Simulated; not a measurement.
# Sn: a listed cell, distorted in several ways

How do energy, forces, pressure and gap of Sn change under random distortions, swapped elements, distortions that keep the symmetry? Each case is one self-consistent run.

Program: an electronic-structure code. Level of theory: DFT PBEsol, scalar-relativistic, plane waves, PAW. These are calculated values, not measurements.

1 further run of the same task is left out (set aside as unsound or not needed).

### 1 The structure to begin with

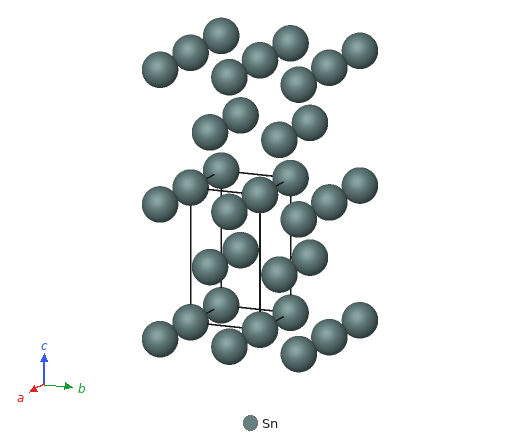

The starting structure, seen slightly off an axis (tin teal). 2×2×2 cells are drawn. Atoms on the faces are drawn again on the opposite ones. The cell drawn here is the conventional one.

Structure file:

```xyz
1
Lattice="-1.5908 1.5908 2.9156 1.5908 -1.5908 2.9156 1.5908 1.5908 -2.9156" Properties=species:S:1:pos:R:3 pbc="T T T"
Sn    0.0000    0.0000    0.0000
```

The structure comes from the Crystallography Open Database.

### 2 One element swapped, cell strained: Sn → Pb, first probe

What differs from the listed cell: Pb takes all sites of Sn, and lengths are scaled by 1.030 as a first guess of the size; strain xx, yy, zz, yz, xz, xy = -4.4, -4.4, +1.6, +0.0, +0.0, +0.0 %.

input.yaml reads:

```yaml
crystal:
  lattice:
    - [-1.5659540757, 1.5659540757, 3.050427033]
    - [1.5659540757, -1.5659540757, 3.050427033]
    - [1.5659540757, 1.5659540757, -3.050427033]
  atoms:
    - { symbol: Pb, position: [0.0, 0.0, 0.0] }
basis:
  ecutwfc: 420
kpoints:
  mp_grid: { grid: [8, 8, 8] }
hamiltonian:
  xc: pbesol
scf:
  occupations: { method: gaussian, width: 0.1 }
output:
  forces: true
  stress: true
  eigenvalues: true
```

Command:

```
$ dft run input.yaml --threads 1 --pin off --max-ram 1331MiB --backend cpu --events-out ev --progress --plain --runs-dir out
```

What it wrote, cut to the lines that bear on the results:

```text
[...]
SCF converged after 7 iterations
Free energy (F): -11754.785742 eV
[...]
E sigma→0 (E₀):  -11754.784181 eV
Entropy (-TS):   -0.003123 eV (-3.123 meV/atom)
Fermi energy:    10.909682 eV
[...]
--- Forces (eV/Å), atoms counted from 1 ---
  atom   1  Pb     0.00000000     0.00000000     0.00000000
[...]
--- Stress (GPa, compression-positive) ---
        4.257992      -0.000000      -0.000000
       -0.000000       4.257992       0.000000
        0.000000       0.000000      -2.229748
  P = ⅓ Tr σ = 2.0954 GPa (20.954 kbar)
--- Band table (eV; the first three rows and the last of 59) ---
  k-point 0: bands = ["-6.4669", "-6.1821", "-5.9148", "-5.9148", "-5.7562", "-0.9828", "16.1585", "18.7572", "18.7572", "20.4199", "21.6810"]
[...]
```

Run time: 1.9 s. Hardware: 1 thread of an Arm CPU, shared host; peak memory 0.28 GiB.

### 3 Substitution of an element, cell strained: Sn → Pb

Changes to input.yaml since step 2:

```diff
@@ -10,3 +10,3 @@
 kpoints:
-  mp_grid: { grid: [8, 8, 8] }
+  mp_grid: { grid: [18, 18, 18] }
 hamiltonian:
@@ -19 +19,5 @@
   eigenvalues: true
+  write_density: true
+  write_potential: true
+  elf: true
+  volumetric_format: npy
```

Command:

```
$ dft run input.yaml --threads 1 --pin off --max-ram 1331MiB --backend cpu --events-out ev --progress --plain --runs-dir out
```

What it wrote, cut to the lines that bear on the results:

```text
Warning: RAYON_NUM_THREADS=1 ignored (pool sized by the plan → 1); use --threads N
[...]
Pseudopotentials: kind: paw
Pseudopotential: Pb, paw, valence charge 14, recommended cutoff 420 eV (normal), Pb.paw
Functional definition: PBEsol
[...]
Crystal: 1 atoms, lattice volume = 29.921 Å³
Basis set: ecut = 420 eV, 615 PW (Γ), exchange–correlation on 54×54×54 points (8 copies of the dense FFT grid, shifted against one another)
Bands: 11, of which v1, the nominal top of the filled ones, is band 7 counted from 1 (6 counted from 0)
Symmetry: 16 space group operations
Space group: I4/mmm (ITA 139), of the structure as read, at distance tolerance 3.1e-5 Å
k-points: 480 of 5832
[...]
SCF iter   1: F=—  HF=-11754.809506 eV  |F-HF|=—  |Δ(HF+E_count)|=         —  Δρ=1.90e-3  dr2=9.07e-4  ethr=1.77e-3  ⟨swp⟩=5.7  Hψ=35170  notcnv=0
[...]
SCF iter   7: F=-11754.808648 eV  HF=-11754.808648 eV  |F-HF|=4.08e-9  |Δ(HF+E_count)|=   6.66e-8  Δρ=3.63e-6  dr2=3.99e-9  ethr=7.14e-10  ⟨swp⟩=9.3  Hψ=35437  notcnv=0
[...]
SCF converged after 7 iterations
Free energy (F): -11754.808648 eV
[...]
E sigma→0 (E₀):  -11754.807320 eV
Entropy (-TS):   -0.002656 eV (-2.656 meV/atom)
Fermi energy:    10.952313 eV
[...]
--- Forces (eV/Å), atoms counted from 1 ---
  atom   1  Pb     0.00000000     0.00000000     0.00000000
[...]
--- Stress (GPa, compression-positive) ---
        4.887501      -0.000000       0.000000
       -0.000000       4.887501      -0.000000
        0.000000       0.000000      -3.522217
  P = ⅓ Tr σ = 2.0843 GPa (20.843 kbar)
--- Band table (eV; the first three rows and the last of 480) ---
  k-point 0: bands = ["-6.4544", "-6.1790", "-5.9099", "-5.9099", "-5.7455", "-0.9794", "16.1592", "18.7636", "18.7636", "20.4201", "21.6811"]
[...]
```

Run time: 16 s. Hardware: 1 thread of an Arm CPU, shared host; peak memory 0.41 GiB.

Axes a, b and c in the maps are those of this run's conventional cell (a, b, c = 3.132, 3.132, 6.101 Å).

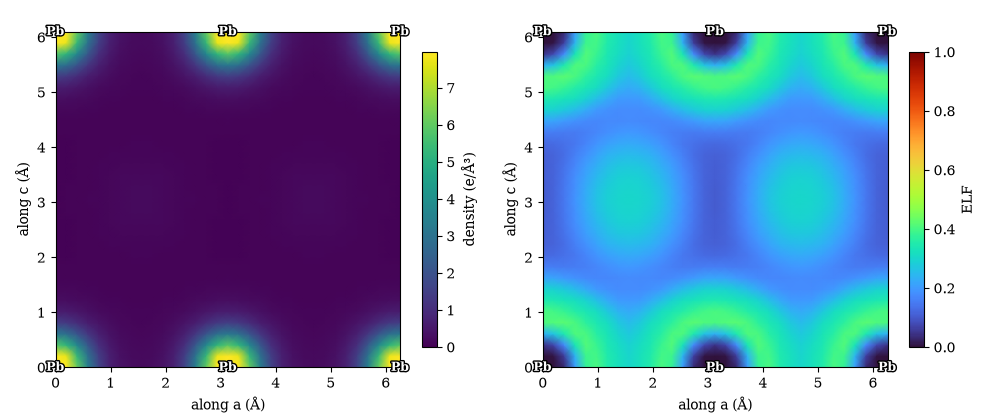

Density (left) and ELF (right) in a lattice plane of the grid's cell (edges 3.13 and 6.10 Å, at 0.000 of the third edge), which holds Pb. Only atoms in the plane are labelled; the density scale stops at 7.97 e/Å³. Both are smooth fields of the valence electrons: close to the nuclei they are not physical.

### 4 A distortion that keeps the symmetry

Against the listed cell: strain xx, yy, zz, yz, xz, xy = +3.6, +3.6, +6.6, +0.0, +0.0, +0.0 %.

input.yaml reads:

```yaml
crystal:
  lattice:
    - [-1.6477465725, 1.6477465725, 3.1075872395]
    - [1.6477465725, -1.6477465725, 3.1075872395]
    - [1.6477465725, 1.6477465725, -3.1075872395]
  atoms:
    - { symbol: Sn, position: [0.0, 0.0, 0.0] }
basis:
  ecutwfc: 420
kpoints:
  mp_grid: { grid: [18, 18, 18] }
hamiltonian:
  xc: pbesol
scf:
  occupations: { method: gaussian, width: 0.1 }
output:
  forces: true
  stress: true
  eigenvalues: true
```

Command:

```
$ dft run input.yaml --threads 1 --pin off --max-ram 1331MiB --backend cpu --events-out ev --progress --plain --runs-dir out
```

What it wrote, cut to the lines that bear on the results:

```text
Warning: RAYON_NUM_THREADS=1 ignored (pool sized by the plan → 1); use --threads N
[...]
[... 1 set-up line as earlier in the session ...]
Pseudopotential: Sn, paw, valence charge 14, recommended cutoff 420 eV (normal), Sn.paw
[... 1 set-up line as earlier in the session ...]
[...]
Crystal: 1 atoms, lattice volume = 33.749 Å³
Basis set: ecut = 420 eV, 663 PW (Γ), exchange–correlation on 54×54×54 points (8 copies of the dense FFT grid, shifted against one another)
Bands: 11, of which v1, the nominal top of the filled ones, is band 7 counted from 1 (6 counted from 0)
[... 1 set-up line as earlier in the session ...]
Space group: I4/mmm (ITA 139), of the structure as read, at distance tolerance 3.2e-5 Å
k-points: 480 of 5832
[...]
SCF iter   1: F=—  HF=-5949.521232 eV  |F-HF|=—  |Δ(HF+E_count)|=         —  Δρ=2.29e-3  dr2=9.05e-4  ethr=1.77e-3  ⟨swp⟩=5.0  Hψ=31985  notcnv=0
[...]
SCF iter   6: F=-5949.520045 eV  HF=-5949.520045 eV  |F-HF|=8.20e-8  |Δ(HF+E_count)|=   1.93e-7  Δρ=1.45e-5  dr2=6.93e-8  ethr=7.14e-10  ⟨swp⟩=4.4  Hψ=26447  notcnv=0
[...]
SCF converged after 6 iterations
Free energy (F): -5949.520045 eV
[...]
E sigma→0 (E₀):  -5949.518283 eV
Entropy (-TS):   -0.003523 eV (-3.523 meV/atom)
Fermi energy:    7.815769 eV
[...]
--- Forces (eV/Å), atoms counted from 1 ---
  atom   1  Sn     0.00000000     0.00000000     0.00000000
[...]
--- Stress (GPa, compression-positive) ---
       -6.681415       0.000000       0.000000
        0.000000      -6.681415       0.000000
       -0.000000       0.000000      -7.789842
  P = ⅓ Tr σ = -7.0509 GPa (-70.509 kbar)
--- Band table (eV; the first three rows and the last of 480) ---
  k-point 0: bands = ["-13.6833", "-13.6400", "-13.5663", "-13.5663", "-13.4959", "-1.9612", "12.4069", "14.1681", "14.1681", "16.8998", "18.0616"]
[...]
```

Run time: 13 s. Hardware: 1 thread of an Arm CPU, shared host; peak memory 0.43 GiB.

### 5 One element swapped, cell strained: Sn → C, first probe

The change: C takes all sites of Sn, and lengths are scaled by 0.728 as a first guess of the size; strain xx, yy, zz, yz, xz, xy = +2.9, +2.9, +8.9, +0.0, +0.0, +0.0 %.

input.yaml reads:

```yaml
crystal:
  lattice:
    - [-1.191964173, 1.191964173, 2.3120900614]
    - [1.191964173, -1.191964173, 2.3120900614]
    - [1.191964173, 1.191964173, -2.3120900614]
  atoms:
    - { symbol: C, position: [0.0, 0.0, 0.0] }
basis:
  ecutwfc: 420
kpoints:
  mp_grid: { grid: [10, 10, 10] }
hamiltonian:
  xc: pbesol
scf:
  occupations: { method: gaussian, width: 0.1 }
output:
  forces: true
  stress: true
  eigenvalues: true
```

Command:

```
$ dft run input.yaml --threads 1 --pin off --max-ram 1331MiB --backend cpu --events-out ev --progress --plain --runs-dir out
```

What it wrote, cut to the lines that bear on the results:

```text
Warning: RAYON_NUM_THREADS=1 ignored (pool sized by the plan → 1); use --threads N
[...]
[... 1 set-up line as earlier in the session ...]
Pseudopotential: C, paw, valence charge 4, recommended cutoff 420 eV (normal), C.paw
[... 1 set-up line as earlier in the session ...]
[...]
Crystal: 1 atoms, lattice volume = 13.140 Å³
Basis set: ecut = 420 eV, 259 PW (Γ), exchange–correlation on 40×40×40 points (8 copies of the dense FFT grid, shifted against one another)
Bands: 6, of which v1, the nominal top of the filled ones, is band 2 counted from 1 (1 counted from 0)
[... 1 set-up line as earlier in the session ...]
Space group: I4/mmm (ITA 139), of the structure as read, at distance tolerance 2.4e-5 Å
k-points: 102 of 1000
[...]
SCF iter   1: F=—  HF=-241.337396 eV  |F-HF|=—  |Δ(HF+E_count)|=         —  Δρ=6.64e-3  dr2=4.84e-3  ethr=1.77e-3  ⟨swp⟩=4.9  Hψ=4556  notcnv=0
[...]
SCF iter   6: F=-241.335310 eV  HF=-241.335310 eV  |F-HF|=2.95e-10  |Δ(HF+E_count)|=   1.52e-8  Δρ=2.25e-6  dr2=5.76e-10  ethr=1.23e-9  ⟨swp⟩=2.5  Hψ=2036  notcnv=0
[...]
SCF converged after 6 iterations
Free energy (F): -241.335310 eV
[...]
E sigma→0 (E₀):  -241.334138 eV
Entropy (-TS):   -0.002344 eV (-2.344 meV/atom)
Fermi energy:    2.909148 eV
[...]
--- Forces (eV/Å), atoms counted from 1 ---
  atom   1  C      0.00000000    -0.00000000     0.00000000
[...]
--- Stress (GPa, compression-positive) ---
      -43.354826      -0.000000       0.000000
       -0.000000     -43.354826       0.000000
        0.000000      -0.000000     -21.364702
  P = ⅓ Tr σ = -36.0248 GPa (-360.248 kbar)
--- Band table (eV; the first three rows and the last of 102) ---
  k-point 0: bands = ["-9.9325", "6.0277", "7.8779", "7.8779", "18.7434", "25.3527"]
[...]
```

Wall time 0.97 s (1 thread of an Arm CPU, shared host); peak memory 0.24 GiB.

### 6 Substitution of an element, cell strained: Sn → C

Changes to input.yaml since step 5:

```diff
@@ -10,3 +10,3 @@
 kpoints:
-  mp_grid: { grid: [10, 10, 10] }
+  mp_grid: { grid: [24, 24, 24] }
 hamiltonian:
@@ -19 +19,2 @@
   eigenvalues: true
+  populations: true
```

Command:

```
$ dft run input.yaml --threads 1 --pin off --max-ram 1331MiB --backend cpu --events-out ev --progress --plain --runs-dir out
```

What it wrote, cut to the lines that bear on the results:

```text
Warning: RAYON_NUM_THREADS=1 ignored (pool sized by the plan → 1); use --threads N
[...]
[... 3 set-up lines as earlier in the session ...]
[...]
Crystal: 1 atoms, lattice volume = 13.140 Å³
Basis set: ecut = 420 eV, 259 PW (Γ), exchange–correlation on 40×40×40 points (8 copies of the dense FFT grid, shifted against one another)
Bands: 6, of which v1, the nominal top of the filled ones, is band 2 counted from 1 (1 counted from 0)
[... 2 set-up lines as earlier in the session ...]
k-points: 1063 of 13824
[...]
SCF iter   1: F=—  HF=-241.323464 eV  |F-HF|=—  |Δ(HF+E_count)|=         —  Δρ=7.25e-3  dr2=5.62e-3  ethr=1.77e-3  ⟨swp⟩=4.9  Hψ=47598  notcnv=0
[...]
SCF iter   6: F=-241.321128 eV  HF=-241.321128 eV  |F-HF|=1.38e-10  |Δ(HF+E_count)|=   6.78e-9  Δρ=1.55e-6  dr2=2.78e-10  ethr=7.47e-10  ⟨swp⟩=2.5  Hψ=21040  notcnv=0
[...]
SCF converged after 6 iterations
Free energy (F): -241.321128 eV
[...]
E sigma→0 (E₀):  -241.319617 eV
Entropy (-TS):   -0.003021 eV (-3.021 meV/atom)
Fermi energy:    2.862087 eV
[...]
--- Forces (eV/Å), atoms counted from 1 ---
  atom   1  C      0.00000000     0.00000000    -0.00000000
[...]
--- Stress (GPa, compression-positive) ---
      -42.619230      -0.000000      -0.000000
       -0.000000     -42.619230      -0.000000
        0.000000      -0.000000     -21.867408
  P = ⅓ Tr σ = -35.7020 GPa (-357.020 kbar)
--- Band table (eV; the first three rows and the last of 1063) ---
  k-point 0: bands = ["-9.9347", "6.0291", "7.8730", "7.8730", "18.7423", "25.3482"]
[...]
--- Löwdin populations: 1 site ---
  site symbol       q [e]
     0      C      3.9918
  spilling = 0.002053 (of n_electrons = 4.000000)
```

It took 10 s on 1 thread of an Arm CPU, shared host; peak memory 0.37 GiB.

By site:

```
atom  Löwdin electrons
  C1              3.99
```

[end of part 1 of 2]
